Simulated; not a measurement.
# Charge state +3 of Nb_Li in LiNbF6 (R-3)

How does the lattice of LiNbF6 (R-3) respond to Nb_Li at charge +3, and which states lie at the filling edge? The model is a cell of 64 host atoms with 1 Li taken out and 1 Nb put in.

Program: an electronic-structure code. Level of theory: plane-wave PAW DFT, PBEsol; relaxation and single points of a defect supercell at fixed charge in a uniform background. Results are calculated unless marked as measured.

## Step 1: The structure

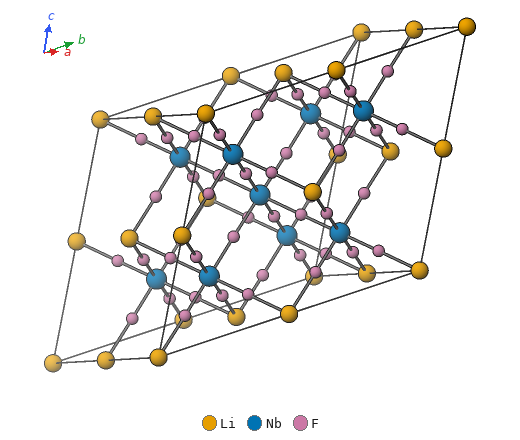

Start, viewed from a free direction; lithium orange, niobium blue, fluorine pink. Bonds to atoms that aren't drawn are left out. Some periodic images of atoms are drawn too.

The cell holds 64 atoms: 7 Li, 9 Nb and 48 F. Its edges and angles: a = 11.121 Å, b = 11.121 Å, c = 11.121 Å, α = 60.0°, β = 60.0°, γ = 60.0°. It derives from LiNbF6 (space group R-3). Nearest the centre at fractional (0.250, 0.250, 0.750): Nb9 at 0.00 Å, F11 at 2.03 Å, F15 at 2.03 Å, F12 at 2.03 Å, F13 at 2.03 Å, F14 at 2.03 Å, F16 at 2.03 Å, Nb58 at 3.93 Å. The cell carries charge +3.

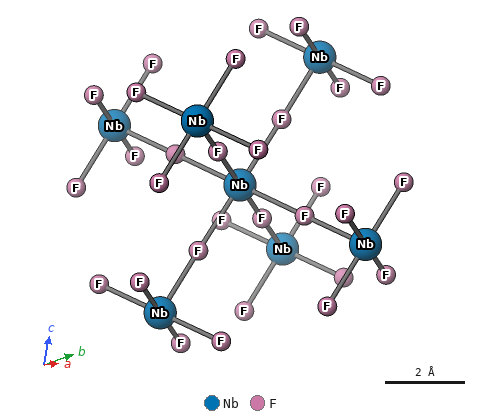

The atoms within 5 Å of the centre.

Screening for the image-charge correction: ε∞ = 2.11, ε0 = 6.37, from a response run on this crystal (DFPT, PBEsol) at that run's own cell.

The cell's shortest repeat is 11.1 Å.

The total moment is held at 1 μB.

## Step 2: Relaxation, PBEsol

Each atom starts 0.05 Å or so off its site in a random direction: a symmetric start keeps its symmetry, and would miss off-centre moves and Jahn–Teller distortions. Forces are taken at one point at (¼, ¼, ¼). The cell holds 3 electrons fewer than the neutral one, with a uniform background that keeps it neutral on the whole. The electron count is odd, so at least one spin is unpaired; this run locks the moment at 1 μB.

Input file qp3_M1.relax/input.yaml:

```yaml
crystal:
  lattice:
    - [5.55828316, 3.20907631, 9.08242326]
    - [-5.55828316, 3.20907631, 9.08242326]
    - [0.0, -6.41815253, 9.08242329]
  atoms:
    - { symbol: Li, position: [0.25, 0.25, 0.25] }
    - { symbol: Nb, position: [0.0, 0.0, 0.0] }
    - { symbol: F, position: [0.12096965, 0.38015616, 0.3779707] }
    - { symbol: F, position: [0.38015616, 0.3779707, 0.12096965] }
    - { symbol: F, position: [0.3779707, 0.12096965, 0.38015616] }
    - { symbol: F, position: [0.37903035, 0.11984384, 0.1220293] }
    - { symbol: F, position: [0.11984384, 0.1220293, 0.37903035] }
    - { symbol: F, position: [0.1220293, 0.37903035, 0.11984384] }
    - { symbol: Nb, position: [0.25, 0.25, 0.75] }
    - { symbol: Nb, position: [0.0, 0.0, 0.5] }
    - { symbol: F, position: [0.12096965, 0.38015616, 0.8779707] }
    - { symbol: F, position: [0.38015616, 0.3779707, 0.62096965] }
    - { symbol: F, position: [0.3779707, 0.12096965, 0.88015616] }
    - { symbol: F, position: [0.37903035, 0.11984384, 0.6220293] }
    - { symbol: F, position: [0.11984384, 0.1220293, 0.87903035] }
    - { symbol: F, position: [0.1220293, 0.37903035, 0.61984384] }
    - { symbol: Li, position: [0.25, 0.75, 0.25] }
    - { symbol: Nb, position: [0.0, 0.5, 0.0] }
    - { symbol: F, position: [0.12096965, 0.88015616, 0.3779707] }
    - { symbol: F, position: [0.38015616, 0.8779707, 0.12096965] }
    - { symbol: F, position: [0.3779707, 0.62096965, 0.38015616] }
    - { symbol: F, position: [0.37903035, 0.61984384, 0.1220293] }
    - { symbol: F, position: [0.11984384, 0.6220293, 0.37903035] }
    - { symbol: F, position: [0.1220293, 0.87903035, 0.11984384] }
    - { symbol: Li, position: [0.25, 0.75, 0.75] }
    - { symbol: Nb, position: [0.0, 0.5, 0.5] }
    - { symbol: F, position: [0.12096965, 0.88015616, 0.8779707] }
    - { symbol: F, position: [0.38015616, 0.8779707, 0.62096965] }
    - { symbol: F, position: [0.3779707, 0.62096965, 0.88015616] }
    - { symbol: F, position: [0.37903035, 0.61984384, 0.6220293] }
    - { symbol: F, position: [0.11984384, 0.6220293, 0.87903035] }
    - { symbol: F, position: [0.1220293, 0.87903035, 0.61984384] }
    - { symbol: Li, position: [0.75, 0.25, 0.25] }
    - { symbol: Nb, position: [0.5, 0.0, 0.0] }
    - { symbol: F, position: [0.62096965, 0.38015616, 0.3779707] }
    - { symbol: F, position: [0.88015616, 0.3779707, 0.12096965] }
    - { symbol: F, position: [0.8779707, 0.12096965, 0.38015616] }
    - { symbol: F, position: [0.87903035, 0.11984384, 0.1220293] }
    - { symbol: F, position: [0.61984384, 0.1220293, 0.37903035] }
    - { symbol: F, position: [0.6220293, 0.37903035, 0.11984384] }
    - { symbol: Li, position: [0.75, 0.25, 0.75] }
    - { symbol: Nb, position: [0.5, 0.0, 0.5] }
    - { symbol: F, position: [0.62096965, 0.38015616, 0.8779707] }
    - { symbol: F, position: [0.88015616, 0.3779707, 0.62096965] }
    - { symbol: F, position: [0.8779707, 0.12096965, 0.88015616] }
    - { symbol: F, position: [0.87903035, 0.11984384, 0.6220293] }
    - { symbol: F, position: [0.61984384, 0.1220293, 0.87903035] }
    - { symbol: F, position: [0.6220293, 0.37903035, 0.61984384] }
    - { symbol: Li, position: [0.75, 0.75, 0.25] }
    - { symbol: Nb, position: [0.5, 0.5, 0.0] }
    - { symbol: F, position: [0.62096965, 0.88015616, 0.3779707] }
    - { symbol: F, position: [0.88015616, 0.8779707, 0.12096965] }
    - { symbol: F, position: [0.8779707, 0.62096965, 0.38015616] }
    - { symbol: F, position: [0.87903035, 0.61984384, 0.1220293] }
    - { symbol: F, position: [0.61984384, 0.6220293, 0.37903035] }
    - { symbol: F, position: [0.6220293, 0.87903035, 0.11984384] }
    - { symbol: Li, position: [0.75, 0.75, 0.75] }
    - { symbol: Nb, position: [0.5, 0.5, 0.5] }
    - { symbol: F, position: [0.62096965, 0.88015616, 0.8779707] }
    - { symbol: F, position: [0.88015616, 0.8779707, 0.62096965] }
    - { symbol: F, position: [0.8779707, 0.62096965, 0.88015616] }
    - { symbol: F, position: [0.87903035, 0.61984384, 0.6220293] }
    - { symbol: F, position: [0.61984384, 0.6220293, 0.87903035] }
    - { symbol: F, position: [0.6220293, 0.87903035, 0.61984384] }
  host:
    repeats: [2, 2, 2]
    atoms:
      - { symbol: Li, position: [0.5, 0.5, 0.5] }
      - { symbol: Nb, position: [0.0, 0.0, 0.0] }
      # ... 6 more atoms of the perfect host
total_charge: 3
basis:
  ecutwfc: 420
  xc_grid: 2
hamiltonian:
  xc: pbesol
kpoints:
  mp_grid: { grid: [1, 1, 1], shift: [0.25, 0.25, 0.25] }
magnetization:
  spin_polarized: true
  initial_magnetization: 1
  spin_locking: { lock_magnetization: hard }
scf:
  occupations: { method: fixed }
  max_iter: 100
output:
  forces: true
  charged_corrections:
    epsilon: 2.11
    static_epsilon: 6.37
    defect_position: [0.25, 0.25, 0.75]
relax:
  f_tol: 0.02
  max_steps: 80
  random_displacement: { amplitude: 0.05, seed: 7016 }
checkpoint:
  write: "../qp3_M1.relax.run"
  compress: false
  write_wavefunctions: true
  write_every: 100000
```

Started as:

```sh
$ dft run input.yaml --threads 4 --pin off --max-ram 7536MiB --backend cpu --events-out ev --progress --plain --runs-dir out
```

Numbers of over 12 decimals in the logs are rounded to 6 here.

The program printed:

```text
[... repeated set-up lines and file paths are left out, and long positions are rounded to six places ...]
Engine: dft, aarch64-unknown-linux-gnu
Pseudopotentials: kind: paw
Pseudopotential: Li, paw, valence charge 3, recommended cutoff 420 eV (normal), Li.paw
Pseudopotential: Nb, paw, valence charge 13, recommended cutoff 420 eV (normal), Nb.paw
Pseudopotential: F, paw, valence charge 7, recommended cutoff 420 eV (normal), F.paw
Functional definition: PBEsol
  exchange = pbesol_x
  correlation = pbesol_c
Crystal: 64 atoms, lattice volume = 972.017 Å³
Basis set: ecut = 420 eV, 18907 PW (Γ), exchange–correlation on 150×150×150 points (8 copies of the dense FFT grid, shifted against one another)
Bands: 300, of which v1, the nominal top of the filled ones, is band 236 counted from 1 (235 counted from 0)
Symmetry: 1 space group operations
k-points: 1
Non-local potential: Li, projectors of the file, l = 0: 3, l = 1: 2, l = 2: 1
Non-local potential: Nb, projectors of the file, l = 0: 3, l = 1: 2, l = 2: 2, l = 3: 1
Non-local potential: F, projectors of the file, l = 0: 2, l = 1: 2, l = 2: 1
PAW form: soft (Blöchl's): semilocal exchange-correlation on the pseudo side does not see the compensation charge
PAW frozen core: Nb, regenerated for the run's functional, and the local potential with it (the file was generated under x = pbe(κ = 0.804, μ = 0.219515), c = pbe(β = 0.066725))
PAW frozen core: F, regenerated for the run's functional, and the local potential with it (the file was generated under x = pbe(κ = 0.804, μ = 0.219515), c = pbe(β = 0.066725))
PAW one-centre angular grid: Li, 110 points (default); XC on 64 Gauss nodes
PAW one-centre angular grid: Nb, 590 points (default); XC on 64 Gauss nodes
PAW one-centre angular grid: F, 110 points (default); XC on 64 Gauss nodes
Initial density: superposition of atomic densities (chi_scale 0.1, normalization cell, long waves kept (reshape's long-wave potential 0.61 eV rms))
Starting moments: Σ|m| = 1 μB on 64 of 64 sites
Initial wavefunctions: pseudopotential atomic-orbital guess
Functional: x = pbesol(κ = 0.804, μ = 0.123457), c = pbesol(β = 0.046)
SCF iter   1: F=—  HF=-80378.317616 eV  |F-HF|=—  |Δ(HF+E_count)|=         —  Δρ=2.95e-2 (↑2.95e-2 ↓2.72e-2)  dr2=3.08e1  dr2_m=3.66e-1  M=1.000 μB ∫|m|=1.085 μB  β_m=0.30  ethr=3.10e-3  ⟨swp⟩=5.0  Hψ=1810  notcnv=0  defer=112
preconditioner: auto → Resta (q_TF=auto, 2.418 Å⁻¹)  ε∞=3.8  [insulator: Δε(μ)=0.076 eV  Ē_g=13.914 eV  n_scr=258 (ndim 8)  ℏωp=23.4 eV  f_vac=0.206  ε∞_Penn≈3.8]
spin=Collinear: Resta preconditioning applied to the charge; magnetization (m = ρ↑ − ρ↓) channel mixes plain (no charge-response kernel on spin).
SCF iter   2: F=—  HF=-80373.769807 eV  |F-HF|=—  |Δ(HF+E_count)|=    4.55e0  Δρ=1.81e-2 (↑1.81e-2 ↓1.72e-2)  dr2=9.76e0  dr2_m=2.00e-1  M=1.000 μB ∫|m|=1.074 μB  β_m=0.45  ethr=3.10e-3  ⟨swp⟩=2.0  Hψ=636  notcnv=0  defer=124
SCF iter   3: F=—  HF=-80372.245393 eV  |F-HF|=—  |Δ(HF+E_count)|=    1.52e0  Δρ=8.69e-3 (↑8.69e-3 ↓8.11e-3)  dr2=2.36e0  dr2_m=3.50e-2  M=1.000 μB ∫|m|=1.079 μB  β_m=0.51  ethr=2.07e-3  ⟨swp⟩=2.0  Hψ=957  notcnv=0  defer=124
SCF iter   4: F=—  HF=-80372.014725 eV  |F-HF|=—  |Δ(HF+E_count)|=   2.31e-1  Δρ=2.50e-3 (↑2.50e-3 ↓2.34e-3)  dr2=3.72e-1  dr2_m=1.61e-3  M=1.000 μB ∫|m|=1.090 μB  β_m=0.67  ethr=5.02e-4  ⟨swp⟩=2.0  Hψ=1105  notcnv=0  defer=125
SCF iter   5: F=—  HF=-80372.105086 eV  |F-HF|=—  |Δ(HF+E_count)|=   9.04e-2  Δρ=1.72e-3 (↑1.72e-3 ↓1.65e-3)  dr2=1.15e-1  dr2_m=9.02e-4  M=1.000 μB ∫|m|=1.096 μB  β_m=0.63  ethr=7.90e-5  ⟨swp⟩=2.0  Hψ=828  notcnv=0  defer=125
SCF iter   6: F=—  HF=-80372.127249 eV  |F-HF|=—  |Δ(HF+E_count)|=   2.22e-2  Δρ=7.58e-4 (↑7.58e-4 ↓6.04e-4)  dr2=1.70e-2  dr2_m=6.05e-4  M=1.000 μB ∫|m|=1.100 μB  β_m=0.76  ethr=2.44e-5  ⟨swp⟩=2.0  Hψ=1023  notcnv=0  defer=125
SCF iter   7: F=—  HF=-80372.154961 eV  |F-HF|=—  |Δ(HF+E_count)|=   2.77e-2  Δρ=4.26e-4 (↑4.26e-4 ↓2.90e-4)  dr2=3.80e-3  dr2_m=2.65e-4  M=1.000 μB ∫|m|=1.097 μB  β_m=0.82  ethr=3.60e-6  ⟨swp⟩=2.5  Hψ=956  notcnv=0  defer=125
SCF iter   8: F=—  HF=-80372.158463 eV  |F-HF|=—  |Δ(HF+E_count)|=   3.50e-3  Δρ=2.80e-4 (↑2.80e-4 ↓1.93e-4)  dr2=1.37e-3  dr2_m=9.85e-5  M=1.000 μB ∫|m|=1.094 μB  β_m=0.80  ethr=8.07e-7  ⟨swp⟩=2.0  Hψ=1014  notcnv=0  defer=125
SCF iter   9: F=—  HF=-80372.158522 eV  |F-HF|=—  |Δ(HF+E_count)|=   5.92e-5  Δρ=1.11e-4 (↑1.11e-4 ↓5.58e-5)  dr2=1.68e-4  dr2_m=2.27e-5  M=1.000 μB ∫|m|=1.092 μB  β_m=0.90  ethr=2.90e-7  ⟨swp⟩=2.0  Hψ=1015  notcnv=0  defer=125
SCF iter  10: F=—  HF=-80372.158556 eV  |F-HF|=—  |Δ(HF+E_count)|=   3.41e-5  Δρ=8.74e-5 (↑8.74e-5 ↓5.28e-5)  dr2=1.13e-4  dr2_m=1.11e-5  M=1.000 μB ∫|m|=1.092 μB  β_m=0.79  ethr=3.57e-8  ⟨swp⟩=2.5  Hψ=951  notcnv=0  defer=125
SCF iter  11: F=—  HF=-80372.158543 eV  |F-HF|=—  |Δ(HF+E_count)|=   1.34e-5  Δρ=3.18e-5 (↑3.18e-5 ↓2.71e-5)  dr2=2.19e-5  dr2_m=6.90e-7  M=1.000 μB ∫|m|=1.092 μB  β_m=0.71  ethr=2.40e-8  ⟨swp⟩=2.0  Hψ=950  notcnv=0  defer=125
SCF iter  12: F=—  HF=-80372.158539 eV  |F-HF|=—  |Δ(HF+E_count)|=   3.52e-6  Δρ=1.27e-5 (↑1.27e-5 ↓6.13e-6)  dr2=1.81e-6  dr2_m=3.20e-7  M=1.000 μB ∫|m|=1.092 μB  β_m=0.80  ethr=2.12e-9  ⟨swp⟩=3.0  Hψ=1550  notcnv=0
[...]
relax step  19: F+E_penalty+E_count = -80376.79823175 eV  Δ(F+E_penalty+E_count) = -7.326e-4 eV  max|allowed force component| = 3.083e-2 eV/Å  Δτ_max = 0.0215 Å  (8 SCF iters, accepted)
relax step  20: F+E_penalty+E_count = -80376.79871292 eV  Δ(F+E_penalty+E_count) = -4.812e-4 eV  max|allowed force component| = 3.100e-2 eV/Å  Δτ_max = 0.0183 Å  (8 SCF iters, dr2 threshold 4.14e-7 eV, accepted)
relax step  21: F+E_penalty+E_count = -80376.79990190 eV  Δ(F+E_penalty+E_count) = -1.189e-3 eV  max|allowed force component| = 3.364e-2 eV/Å  Δτ_max = 0.0611 Å  (8 SCF iters, dr2 threshold 9.61e-7 eV, accepted)
relax step  22: F+E_penalty+E_count = -80376.80083903 eV  Δ(F+E_penalty+E_count) = -9.371e-4 eV  max|allowed force component| = 4.671e-2 eV/Å  Δτ_max = 0.0372 Å  (8 SCF iters, dr2 threshold 1.13e-6 eV, accepted)
relax step  23: F+E_penalty+E_count = -80376.80188282 eV  Δ(F+E_penalty+E_count) = -1.044e-3 eV  max|allowed force component| = 2.573e-2 eV/Å  Δτ_max = 0.0243 Å  (8 SCF iters, dr2 threshold 2.18e-6 eV, accepted)
relax step  24: F+E_penalty+E_count = -80376.80224362 eV  Δ(F+E_penalty+E_count) = -3.608e-4 eV  max|allowed force component| = 2.253e-2 eV/Å  Δτ_max = 0.0121 Å  (8 SCF iters, accepted)
[...]
relax step  25: F+E_penalty+E_count = -80376.80244669 eV  Δ(F+E_penalty+E_count) = -2.031e-4 eV  max|allowed force component| = 1.836e-2 eV/Å  Δτ_max = 0.0056 Å  (8 SCF iters, accepted)
NSCF: frozen V_eff on 1 k-points
the band table was solved once a step of the walk had ended and its energy, with any forces and stress, was formed, with the checks that follow a solve (2482 applications of the Hamiltonian). They found nothing against the state; [...]
SCF converged after 8 iterations
Stability checked in part: among states of this total moment the steps that led to this state did not find it unstable. No probe was made; neither looks for a lower state of another moment (fixed_total_moment; see scf.lower_state_search)
Magnetization: 1.0000 μB (236.0000 up, 235.0000 down)
Absolute magnetization: 1.0951 μB (∫|ρ↑−ρ↓|, with the PAW one-centre terms)
Spin contamination: 0.0018 ħ² per cell (⟨S²⟩ above its minimum at these occupations)
Per-site moments (μB) at R_I (Å): [(-9.039581487499106e-7, 0.833561), (0.00974947, 0.769088), (-0.000434332, 0.776612), [... 61 left out ...]
Free energy (F): -80376.802447 eV
Harris-Foulkes:  -80376.802447 eV  (|F-HF|=4.37e-10)
Internal energy: -80376.802447 eV  (E = F + TS)
E sigma→0 (E₀):  -80376.802447 eV
Fermi energy:    3.300201 (↑ 3.300201, ↓ -0.214197) eV
--- Per-component energies (eV) ---
  E_band       = -5865.958474
  E_kinetic    = 13507.853530
  E_local      = -49735.524897  (includes V_loc(G=0)·N_el)
  E_nonlocal   = 4335.390272
  E_hartree    = 18509.958860
  E_xc         = -5368.896528
  E_vxc        = -6807.972204  (∫ρ·V_xc dr)
  E_paw        = -36564.747897  (= ΣΔE_a)
  E_vpaw       = -4185.721715  (= ΣTr[D̂ρ^β])
  E_aug_tail   = 0.097979  (compensation charges beyond the density's cutoff)
  E_ewald      = -25064.669393
  E_core_change = 3.735627  (= ΣΔE_core)
  E_smearing   = -0.000000  (= −TS)
  E_closure    = -0.000000  (closes the sum)
  E_deformation_potential = 29.969765  (in the stress; not in F)
  Σ components = -80376.802447   (vs F -80376.802447, Δ=0.00e0)
--- Forces (eV/Å), atoms counted from 1 ---
  atom   1  Li    -0.00043050     0.00020144     0.00007315
  atom   2  Nb     0.00017614     0.00112926    -0.00269709
  [... 6 atoms left out ...]
  atom   9  Nb     0.00494173     0.00533490    -0.00350950
  [... 1 atom left out ...]
  atom  11  F      0.00127267     0.00035754    -0.00013411
  atom  12  F     -0.00084745    -0.00148620    -0.00213189
  atom  13  F     -0.00015593    -0.00028435     0.00072223
  atom  14  F     -0.00366524    -0.00314327     0.00170189
  atom  15  F      0.00038607     0.00005286     0.00262330
  atom  16  F     -0.00043662    -0.00144748    -0.00099757
  [... 1 atom left out ...]
  atom  18  Nb     0.00189925     0.00422345    -0.00533925
  [... 15 atoms left out ...]
  atom  34  Nb    -0.00409434     0.01055331    -0.00411319
  [... 23 atoms left out ...]
  atom  58  Nb     0.00270161    -0.00599823    -0.00696997
  [... 6 atoms left out ...]
  max |Σ_I F_I| component: 2.87e-6 eV/Å
--- Charged-cell corrections in eV (Makov–Payne, q = +3.000 e, ε = 6.370) ---
  F (periodic)     = -80376.802447  (uncorrected; the corrections below are reported, never added to it)
  E_corr1          = +2.966014  (monopole, q²α_M/2εL)
  F Makov-Payne    = -80373.836432  (F + E_corr1; no measured alignment; for a localised charge, not one spread in a band: unchecked)
  no potential alignment in this run, which stands beside a crystal: run the host's input off dft write-host-input, and read the two finished runs by dft place-levels (neither reads a slab, a wire or a sheet, whose cell leaves a vacuum)
--- Band table (eV) ---
  k-point 0 ↑: bands = ["-54.6578", "-54.6562", "-54.5601", "-54.3917", [... 292 left out ...] "11.7511", "11.7644", "11.9612", "12.6584"]
  k-point 0 ↓: bands = ["-54.6578", "-54.6561", "-54.3783", "-54.3775", [... 292 left out ...] "11.7707", "11.7768", "11.9728", "12.6721"]
--- Relaxed structure (25 steps of the walk, 21 accepted, 0 SCFs on fresh bases) ---
  F+E_penalty+E_count = -80376.80244669 eV   max|allowed force component| = 1.836e-2 eV/Å
  atoms:
    - { symbol: Li, position: [0.249666, 0.250164, 0.249856] }
    - { symbol: Nb, position: [-0.012004, -0.004894, 0.008615] }
    [... 6 atoms left out ...]
    - { symbol: Nb, position: [0.249650, 0.250200, 0.749841] }
    [... 1 atom left out ...]
    - { symbol: F, position: [0.103245, 0.369234, 0.872915] }
    - { symbol: F, position: [0.352132, 0.399695, 0.625126] }
    - { symbol: F, position: [0.372874, 0.147335, 0.878580] }
    - { symbol: F, position: [0.396064, 0.131169, 0.626638] }
    - { symbol: F, position: [0.147305, 0.100588, 0.874354] }
    - { symbol: F, position: [0.126563, 0.352950, 0.620957] }
    [... 1 atom left out ...]
    - { symbol: Nb, position: [-0.005210, 0.510584, 0.009989] }
    [... 15 atoms left out ...]
    - { symbol: Nb, position: [0.508663, -0.011346, 0.007740] }
    [... 23 atoms left out ...]
    - { symbol: Nb, position: [0.511370, 0.505309, 0.490891] }
    [... 6 atoms left out ...]
```

Run time: 13 min. Hardware: 4 threads of Arm Neoverse V1, shared host; peak memory 3.2 GiB.

(Part 1 of 2 ends here.)

[Logs are printed without paths, hosts, clocks, repeated set-up lines and the standing remarks that a program may print on its own settings, such as how far it seeks lower states.]

[Hosts, paths, dates, database ids (printed as entryN), source tags and the programs' standing remarks are cut or masked in the printed files.]

[A defect's name tells the site on which it was built; relaxed atoms can leave that site.]

[For some hosts the program warned that the k-mesh of the response run may be too coarse for force constants and the static dielectric constant; such warnings are not shown here.]
